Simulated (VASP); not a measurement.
The system is Rb2PtF6 (P-3m1), space group P-3m1.

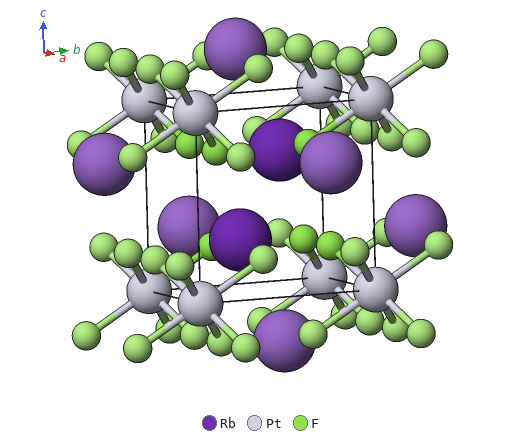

The structure (rubidium purple, platinum light grey, fluorine green). Some periodic images of atoms are drawn too.

```cif
data_structure
_symmetry_space_group_name_H-M 'P 1'
_symmetry_Int_Tables_number 1
_cell_length_a 5.9654
_cell_length_b 5.9654
_cell_length_c 4.7974
_cell_angle_alpha 90.000
_cell_angle_beta 90.000
_cell_angle_gamma 120.000
_cell_volume 147.85
loop_
_atom_site_label
_atom_site_type_symbol
_atom_site_fract_x
_atom_site_fract_y
_atom_site_fract_z
_atom_site_occupancy
Rb1 Rb 0.33333 0.66667 0.71212 1
Rb2 Rb 0.66667 0.33333 0.28788 1
Pt3 Pt 0.00000 0.00000 0.00000 1
F4 F 0.84112 0.15888 0.77908 1
F5 F 0.84112 0.68224 0.77908 1
F6 F 0.31776 0.15888 0.77908 1
F7 F 0.15888 0.84112 0.22092 1
F8 F 0.15888 0.31776 0.22092 1
F9 F 0.68224 0.84112 0.22092 1
```

Method: PBEsol; plane waves and PAW (Rb_pv, Pt, F) (VASP 6.6.1). Run with PAW datasets (Rb_pv, Pt, F), PAW release PBE 64, 5×5×5 k-mesh, ENCUT 400 eV, ISMEAR 0, SIGMA 0.05 eV. Semilocal functionals make the gap too small, so transition levels near the band edges are uncertain.

Predict the electronic dielectric tensor with local fields.

With one main axis (trigonal system), two principal values must be equal and the third, along that axis, is free. The principal values of the electronic dielectric tensor with local fields are 2.37, 2.50 and 2.50.

Electronic dielectric tensor with local fields:

```
2.50 0.00 0.00
0.00 2.50 0.00
0.00 0.00 2.37
```

Wall times in the study that this comes from, which may hold more runs than are used here (VASP, PBEsol), on shared hosts:

| run | formula | atoms | charge | k-mesh | cutoff | hardware | wall time |
| --- | --- | --- | --- | --- | --- | --- | --- |
| cell relaxation | Rb | 1 | 0 | 7×7×7 | 400 eV | 4 MPI ranks of AMD EPYC 7R43 (Zen 3) | 4.8 s |
| relaxation of atoms | Rb11Pt6F36 | 53 | -1 | 2×2×1 | 400 eV | 4 MPI ranks of AMD EPYC 7R43 (Zen 3) | 47 min |
| cell relaxation | Rb2PtF6 | 9 | 0 | 3×3×3 | 520 eV | 4 MPI ranks of AMD EPYC 9R14 (Zen 4) | 17 s |
| DFPT phonons and dielectric response | Rb2PtF6 | 9 | 0 | 5×5×5 | 400 eV | 4 MPI ranks of AMD EPYC 9R14 (Zen 4) | 9.3 min |
| SCF | Rb2PtF6 | 54 | 0 | 2×2×1 | 400 eV | 4 MPI ranks of AMD EPYC 9R14 (Zen 4) | 58 s |

[Lines on the potential files, build, host, timing and source positions are cut from VASP's logs without a mark.]

[Logs are printed without paths, hosts, clocks, repeated set-up lines and the standing remarks that a program may print on its own settings, such as how far it seeks lower states.]

[Hosts, paths, dates, database ids (printed as entryN), source tags and the programs' standing remarks are cut or masked in the printed files.]

[Runs that stopped without an error message from VASP are left out.]

[In band tables of VASP the shares of atoms and orbitals are scaled to a sum of 1 inside the atoms' spheres.]
